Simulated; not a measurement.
# NaPH2 (triplet): correlated methods under varied settings at scale of all distances = 1.737

What do other methods and options give for NaPH2 (triplet) at this geometry, and how long do they take?

Method: the settings change from run to run; program: unnamed code, Gaussian basis.

40 further runs of the same task are left out: 19 for a known fault of the program, 14 that didn't finish, 7 set aside as unsound or not needed.

**1. The geometry**

The geometry derives from a PBE0/def2-TZVP stationary point (not a proven minimum). All distances are scaled together.

4 atoms, charge 0, spin multiplicity 3.

Atoms are counted from 1 here; the program's logs count them from 0.

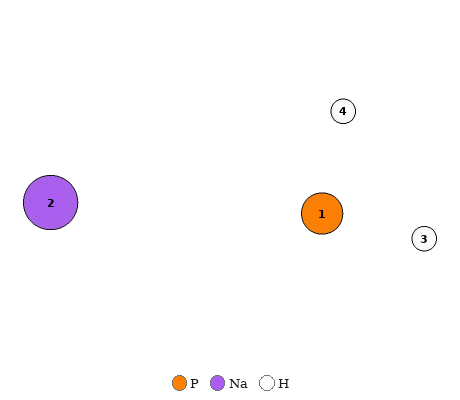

The geometry (phosphorus orange, sodium purple, hydrogen white); atoms are numbered from 1 in the order of the file.

**2. CISD/def2-TZVP**

in.yaml

```yaml
crystal:
  periodic: [false, false, false]
  atoms:
    - {symbol: P, position_ang: [0.000000, 0.074843, 2.580381]}
    - {symbol: Na, position_ang: [0.000000, -0.024312, -3.828329]}
    - {symbol: H, position_ang: [0.000000, 0.610363, 5.001935]}
    - {symbol: H, position_ang: [0.000000, -2.355724, 3.022632]}
basis:
  gaussian: {orbitals: def2-TZVP}
magnetization: {spin_polarized: false, initial_magnetization: 2}
hamiltonian: {pseudopotentials: {relativity: none}}
correlation: {active_space: {ras: {orbitals: [3, 2, 66], electrons: 8, max_holes: 2, max_particles: 2}, fixed_orbitals: true}}
```

Started as:

```sh
dft run in.yaml --threads 1 --pin off --events-out ev --progress --plain --max-ram 2393MiB
```

The log of the run:

```text
Functional definition: HF
  name "HF"
  cite "Fock, Z. Phys. 61, 126 (1930) doi:10.1007/BF01340294"
  parent pbe
  exchange = exact_x
  correlation = 0
595 factors; integrals over basis functions are off by at most 9.4e-4 eV
mean field evaluation 1: about -13698.0436 eV, gradient 6.8e0 eV
mean field evaluation 2: about -13698.0588 eV, gradient 6.8e0 eV
mean field evaluation 4: about -13699.6647 eV, gradient 6.2e0 eV
mean field evaluation 8: about -13699.9584 eV, gradient 5.5e-1 eV
mean field evaluation 16: about -13699.9622 eV, gradient 1.5e-6 eV
mean field evaluation 32: about -13699.3196 eV, gradient 3.8e-5 eV
mean field evaluation 64: about -13698.5975 eV, gradient 3.0e0 eV
mean field evaluation 96: about -13699.9594 eV, gradient 5.5e-1 eV
mean field -13699.96216872 eV, -503.4643235326 hartree, gradient 2.1e-6 eV, S^2 2.000000; 5 other end points of the search recorded, 0 dependent functions left out
reference -13699.96216872 eV, -503.4643235326 hartree; 15, 13 occupied and 66, 68 virtual orbitals, 595 factors
state -13705.30132031 eV, -503.6605337344 hartree
Total energy: -13705.30132031 eV, -503.6605337344 hartree
```

Run time: 6 s. Hardware: 1 thread of AMD EPYC 9B45, shared host; peak memory 0.27 GiB.

From the report: 184,226 determinants.

**3. MP2 on ROHF/STO-3G**

in.yaml

```yaml
crystal:
  periodic: [false, false, false]
  atoms:
    - {symbol: P, position_ang: [0.000000, 0.074843, 2.580381]}
    - {symbol: Na, position_ang: [0.000000, -0.024312, -3.828329]}
    - {symbol: H, position_ang: [0.000000, 0.610363, 5.001935]}
    - {symbol: H, position_ang: [0.000000, -2.355724, 3.022632]}
basis:
  gaussian: {orbitals: STO-3G}
magnetization: {spin_polarized: false, initial_magnetization: 2}
correlation: {method: mp2, electrons: valence}
scf: {lower_state_search: full}
output: {forces: true}
```

Launched as before.

The log of the run, shortened:

```text
Functional definition: HF
  name "HF"
  cite "Fock, Z. Phys. 61, 126 (1930) doi:10.1007/BF01340294"
  parent pbe
[...]
197 factors; integrals over basis functions are off by at most 4.6e-5 eV
[...]
mean field -13533.85355549 eV, -497.3599445890 hartree, gradient 2.2e-6 eV, S^2 2.000000; 16 other end points of the search recorded, 0 dependent functions left out
unrestricted determinant -13536.73944571 eV, -497.4659990981 hartree, S^2 3.9009
6 core orbitals not correlated: weight in the atoms' cores, before any rotation towards them, 1.000 or more for the frozen orbitals, at most 0.000 for the correlated occupied ones
reference -13533.85355549 eV, -497.3599445890 hartree; 9, 7 occupied and 5, 7 virtual orbitals, 197 factors
second order -1.98089272 eV of doubles, -0.00882495 eV of singles
[...]
WARN: the method's energy lies above the unrestricted determinant's, so it is not that of the lowest state
Total energy: -13535.84327317 eV, -497.4330653647 hartree
Atom 0 at     0.000000     0.074843     2.580381 Å, force     0.000000    -3.428917     1.409465 eV/Å
Atom 1 at     0.000000    -0.024312    -3.828329 Å, force     0.000000    -0.026901     0.292385 eV/Å
Atom 2 at     0.000000     0.610363     5.001935 Å, force     0.000000    -0.139975    -0.904823 eV/Å
Atom 3 at     0.000000    -2.355724     3.022632 Å, force    -0.000000     3.595792    -0.797027 eV/Å
Dipole moment:    -0.000000     0.629889    -7.103064 e Å
```

Run time: 0.27 s. Hardware: 1 thread of AMD EPYC 9B45, shared host.

The report marks this result as in doubt.

**4. CCSDT on ROHF/def2-mTZVP**

Changes to in.yaml since step 3:

```diff
@@ -8,6 +8,5 @@
 basis:
-  gaussian: {orbitals: STO-3G}
+  gaussian: {orbitals: def2-mTZVP}
 magnetization: {spin_polarized: false, initial_magnetization: 2}
-correlation: {method: mp2, electrons: valence}
-scf: {lower_state_search: full}
-output: {forces: true}
+correlation: {method: ccsdt, electrons: outside_noble_gas}
+scf: {lower_state_search: light}
```

Same command.

The log of the run, shortened:

```text
Functional definition: HF
  name "HF"
  cite "Fock, Z. Phys. 61, 126 (1930) doi:10.1007/BF01340294"
  parent pbe
[...]
668 factors; integrals over basis functions are off by at most 2.1e-7 eV
[...]
mean field -13699.75836924 eV, -503.4568340398 hartree, gradient 7.5e-6 eV, S^2 2.000000; 14 other end points of the search recorded, 0 dependent functions left out
[...]
determinant -13699.75836924 eV, -503.4568340398 hartree, with singles and doubles -13705.27281005 eV, -503.6594860017 hartree
determinant -13699.19504463 eV, -503.4361322424 hartree, with singles and doubles -13703.20178595 eV, -503.5833772698 hartree
determinant -13699.16279827 eV, -503.4349472105 hartree, with singles and doubles -13703.20043332 eV, -503.5833275617 hartree
determinant -13698.09010512 eV, -503.3955264643 hartree, with singles and doubles -13702.41547465 eV, -503.5544808627 hartree
[...]
determinant -13697.46831216 eV, -503.3726759945 hartree, with singles and doubles -13702.86430827 eV, -503.5709751938 hartree
determinant -13697.40379480 eV, -503.3703050250 hartree, with singles and doubles -13702.67982713 eV, -503.5641956369 hartree
determinant -13699.75836924 eV, -503.4568340398 hartree, with singles and doubles -13705.25876647 eV, -503.6589699097 hartree
unrestricted determinant -13702.81831019 eV, -503.5692847955 hartree, S^2 3.6647
10 core orbitals not correlated: weight in the atoms' cores, before any rotation towards them, 1.000 or more for the frozen orbitals, at most 0.000 for the correlated occupied ones
reference -13699.75836924 eV, -503.4568340398 hartree; 5, 3 occupied and 27, 29 virtual orbitals, 668 factors
second order -3.54192762 eV of doubles, -0.07060077 eV of singles
cycle   1  -4.40905608 eV  change   -7.9e-1 eV  update   1.6e-1
[...]
cycle   6  -5.93013097 eV  change   -1.1e-7 eV  update   3.2e-7
Total energy: -13705.68850021 eV, -503.6747623335 hartree
```

Run time: 6.5 s. Hardware: 1 thread of AMD EPYC 9B45, shared host.

From the report: correlation -5.9301 eV; T1 0.064; largest double amplitude 0.30.

**5. MRCISD+Q(relaxed)(4,6)/6-31G**

Changes to in.yaml since step 4:

```diff
@@ -8,5 +8,4 @@
 basis:
-  gaussian: {orbitals: def2-mTZVP}
+  gaussian: {orbitals: 6-31G}
 magnetization: {spin_polarized: false, initial_magnetization: 2}
-correlation: {method: ccsdt, electrons: outside_noble_gas}
-scf: {lower_state_search: light}
+correlation: {method: fic_mrcisd_q_relaxed, electrons: outside_noble_gas, active_space: {window: {electrons: 4, orbitals: 6}, states: [{multiplicity: 3, weights: [1, 1, 1, 1]}, {multiplicity: 5, weights: [1]}], root: 2}}
```

The command is unchanged.

The log of the run:

```text
Functional definition: HF
  name "HF"
  cite "Fock, Z. Phys. 61, 126 (1930) doi:10.1007/BF01340294"
  parent pbe
  exchange = exact_x
  correlation = 0
576 factors; integrals over basis functions are off by at most 6.2e-8 eV
mean field evaluation 1: about -13696.7536 eV, gradient 5.5e0 eV
mean field evaluation 2: about -13696.7563 eV, gradient 5.5e0 eV
mean field evaluation 4: about -13698.4543 eV, gradient 4.2e0 eV
mean field evaluation 8: about -13698.7105 eV, gradient 8.3e-2 eV
mean field evaluation 16: about -13696.9178 eV, gradient 4.0e-1 eV
mean field evaluation 32: about -13698.1502 eV, gradient 1.2e-4 eV
mean field evaluation 64: about -13698.1507 eV, gradient 1.3e-1 eV
mean field evaluation 96: about -13696.3334 eV, gradient 3.2e0 eV
mean field -13698.71060979 eV, -503.4183295904 hartree, gradient 1.1e-6 eV, S^2 2.000000; 7 other end points of the search recorded, 0 dependent functions left out
[... 1 line left out ...]
state -13700.59624554 eV, -503.4876254261 hartree
state -13699.60556592 eV, -503.4512186213 hartree
state -13698.66731745 eV, -503.4167386260 hartree
state -13698.63450248 eV, -503.4155326981 hartree
contracted CI cycle   1: correlation -0.00000000 eV, -0.0000000000 hartree, residual 6.89e0 eV
contracted CI cycle   2: correlation -1.92744410 eV, -0.0708322643 hartree, residual 2.70e0 eV
contracted CI cycle   3: correlation -2.24222935 eV, -0.0824004086 hartree, residual 1.38e0 eV
contracted CI cycle   4: correlation -2.31255548 eV, -0.0849848463 hartree, residual 8.07e-1 eV
contracted CI cycle   5: correlation -2.33568921 eV, -0.0858349953 hartree, residual 4.30e-1 eV
contracted CI cycle   6: correlation -2.34173602 eV, -0.0860572116 hartree, residual 2.04e-1 eV
contracted CI cycle   7: correlation -2.34394870 eV, -0.0861385258 hartree, residual 1.26e-1 eV
contracted CI cycle   8: correlation -2.34459299 eV, -0.0861622030 hartree, residual 6.53e-2 eV
contracted CI cycle   9: correlation -2.34474375 eV, -0.0861677437 hartree, residual 2.85e-2 eV
contracted CI cycle  10: correlation -2.34476728 eV, -0.0861686083 hartree, residual 1.36e-2 eV
contracted CI cycle  11: correlation -2.34477289 eV, -0.0861688144 hartree, residual 6.16e-3 eV
contracted CI cycle  12: correlation -2.34477399 eV, -0.0861688546 hartree, residual 2.44e-3 eV
contracted CI cycle  13: correlation -2.34477422 eV, -0.0861688632 hartree, residual 1.32e-3 eV
contracted CI cycle  14: correlation -2.34477429 eV, -0.0861688657 hartree, residual 7.55e-4 eV
state -13700.59624554 eV, -503.4876254261 hartree; corrected -13703.52378879 eV, -503.5952106561 hartree
contracted CI cycle   1: correlation 0.00000000 eV, 0.0000000000 hartree, residual 6.75e0 eV
contracted CI cycle   2: correlation -1.92620566 eV, -0.0707867524 hartree, residual 2.64e0 eV
contracted CI cycle   3: correlation -2.26050410 eV, -0.0830719936 hartree, residual 1.26e0 eV
contracted CI cycle   4: correlation -2.32547150 eV, -0.0854595013 hartree, residual 6.48e-1 eV
contracted CI cycle   5: correlation -2.34168474 eV, -0.0860553270 hartree, residual 3.25e-1 eV
contracted CI cycle   6: correlation -2.34734340 eV, -0.0862632788 hartree, residual 2.45e-1 eV
contracted CI cycle   7: correlation -2.34956672 eV, -0.0863449845 hartree, residual 1.71e-1 eV
contracted CI cycle   8: correlation -2.35107416 eV, -0.0864003818 hartree, residual 1.39e-1 eV
contracted CI cycle   9: correlation -2.35229062 eV, -0.0864450857 hartree, residual 1.29e-1 eV
contracted CI cycle  10: correlation -2.35329131 eV, -0.0864818605 hartree, residual 1.32e-1 eV
contracted CI cycle  11: correlation -2.35412428 eV, -0.0865124716 hartree, residual 9.86e-2 eV
contracted CI cycle  12: correlation -2.35445575 eV, -0.0865246530 hartree, residual 5.08e-2 eV
contracted CI cycle  13: correlation -2.35452996 eV, -0.0865273802 hartree, residual 1.97e-2 eV
contracted CI cycle  14: correlation -2.35454211 eV, -0.0865278266 hartree, residual 9.35e-3 eV
contracted CI cycle  15: correlation -2.35454509 eV, -0.0865279360 hartree, residual 5.16e-3 eV
[... 295 lines left out ...]
contracted CI cycle 146: correlation -2.28857235 eV, -0.0841034825 hartree, residual 2.24e-4 eV
contracted CI cycle 147: correlation -2.28857235 eV, -0.0841034826 hartree, residual 7.44e-5 eV
contracted CI cycle 148: correlation -2.28857235 eV, -0.0841034826 hartree, residual 5.22e-5 eV
contracted CI cycle 149: correlation -2.28857235 eV, -0.0841034826 hartree, residual 3.86e-5 eV
contracted CI cycle 150: correlation -2.28857235 eV, -0.0841034826 hartree, residual 3.14e-5 eV
state -13698.66810546 eV, -503.4167675848 hartree; corrected -13701.59004938 eV, -503.5241470433 hartree
contracted CI cycle   1: correlation 0.00000000 eV, 0.0000000000 hartree, residual 6.84e0 eV
contracted CI cycle   2: correlation -1.87805886 eV, -0.0690173902 hartree, residual 2.51e0 eV
contracted CI cycle   3: correlation -2.14405457 eV, -0.0787925521 hartree, residual 1.12e0 eV
contracted CI cycle   4: correlation -2.18892966 eV, -0.0804416812 hartree, residual 5.61e-1 eV
contracted CI cycle   5: correlation -2.20032920 eV, -0.0808606067 hartree, residual 2.25e-1 eV
contracted CI cycle   6: correlation -2.20156041 eV, -0.0809058526 hartree, residual 9.95e-2 eV
contracted CI cycle   7: correlation -2.20186463 eV, -0.0809170328 hartree, residual 4.77e-2 eV
contracted CI cycle   8: correlation -2.20195677 eV, -0.0809204186 hartree, residual 2.63e-2 eV
contracted CI cycle   9: correlation -2.20200263 eV, -0.0809221039 hartree, residual 2.27e-2 eV
contracted CI cycle  10: correlation -2.20202794 eV, -0.0809230342 hartree, residual 1.81e-2 eV
contracted CI cycle  11: correlation -2.20204180 eV, -0.0809235436 hartree, residual 1.11e-2 eV
contracted CI cycle  12: correlation -2.20204746 eV, -0.0809237515 hartree, residual 8.62e-3 eV
contracted CI cycle  13: correlation -2.20205204 eV, -0.0809239198 hartree, residual 7.57e-3 eV
contracted CI cycle  14: correlation -2.20205466 eV, -0.0809240162 hartree, residual 5.46e-3 eV
contracted CI cycle  15: correlation -2.20205583 eV, -0.0809240591 hartree, residual 3.21e-3 eV
contracted CI cycle  16: correlation -2.20205620 eV, -0.0809240728 hartree, residual 1.90e-3 eV
contracted CI cycle  17: correlation -2.20205635 eV, -0.0809240781 hartree, residual 1.24e-3 eV
state -13698.63308905 eV, -503.4154807555 hartree; corrected -13701.23863112 eV, -503.5112326606 hartree
state -13699.56023577 eV, -503.4495527691 hartree
contracted CI cycle   1: correlation -0.00000000 eV, -0.0000000000 hartree, residual 6.76e0 eV
contracted CI cycle   2: correlation -1.94725640 eV, -0.0715603530 hartree, residual 2.59e0 eV
contracted CI cycle   3: correlation -2.28483604 eV, -0.0839661757 hartree, residual 1.20e0 eV
contracted CI cycle   4: correlation -2.34736039 eV, -0.0862639032 hartree, residual 5.93e-1 eV
contracted CI cycle   5: correlation -2.36145974 eV, -0.0867820447 hartree, residual 3.26e-1 eV
contracted CI cycle   6: correlation -2.36695904 eV, -0.0869841402 hartree, residual 1.98e-1 eV
contracted CI cycle   7: correlation -2.36916626 eV, -0.0870652543 hartree, residual 1.53e-1 eV
contracted CI cycle   8: correlation -2.37081798 eV, -0.0871259539 hartree, residual 1.49e-1 eV
contracted CI cycle   9: correlation -2.37261826 eV, -0.0871921130 hartree, residual 1.43e-1 eV
contracted CI cycle  10: correlation -2.37355293 eV, -0.0872264615 hartree, residual 8.93e-2 eV
contracted CI cycle  11: correlation -2.37380548 eV, -0.0872357425 hartree, residual 3.21e-2 eV
contracted CI cycle  12: correlation -2.37383582 eV, -0.0872368572 hartree, residual 1.09e-2 eV
contracted CI cycle  13: correlation -2.37384122 eV, -0.0872370558 hartree, residual 5.68e-3 eV
contracted CI cycle  14: correlation -2.37384277 eV, -0.0872371128 hartree, residual 3.28e-3 eV
contracted CI cycle  15: correlation -2.37384319 eV, -0.0872371283 hartree, residual 1.53e-3 eV
contracted CI cycle  16: correlation -2.37384328 eV, -0.0872371314 hartree, residual 6.89e-4 eV
state -13699.56023577 eV, -503.4495527691 hartree; corrected -13702.71180925 eV, -503.5653709581 hartree
state -13700.57781300 eV, -503.4869480425 hartree; corrected -13703.53483754 eV, -503.5956166901 hartree
state -13699.55930071 eV, -503.4495184063 hartree; corrected -13702.71865183 eV, -503.5656224184 hartree
state -13698.66810546 eV, -503.4167675848 hartree; corrected -13701.59004938 eV, -503.5241470433 hartree
state -13698.63308905 eV, -503.4154807555 hartree; corrected -13701.23863112 eV, -503.5112326606 hartree
state -13699.56023577 eV, -503.4495527691 hartree; corrected -13702.71180925 eV, -503.5653709581 hartree
the orbitals are reached from a further start. From the first start the search ends at -13699.42108029 eV, -503.4444388995 hartree
WARN: the results are in doubt because another end's mean lies 0.021 eV lower, and its corrected mean 0.018 eV higher
Total energy: -13701.59004938 eV, -503.5241470433 hartree
In doubt: another end's mean lies 0.021 eV lower, and its corrected mean 0.018 eV higher
```

It took 6.5 s on 1 thread of AMD EPYC 9B45, shared host.

From the report: 100 determinants; active occupations (of the averaged states) 1.27, 1.04, 0.80, 0.68, 0.20, 0.00. The program marks this result as in doubt; its last lines say why.

[end of part 1 of 2]
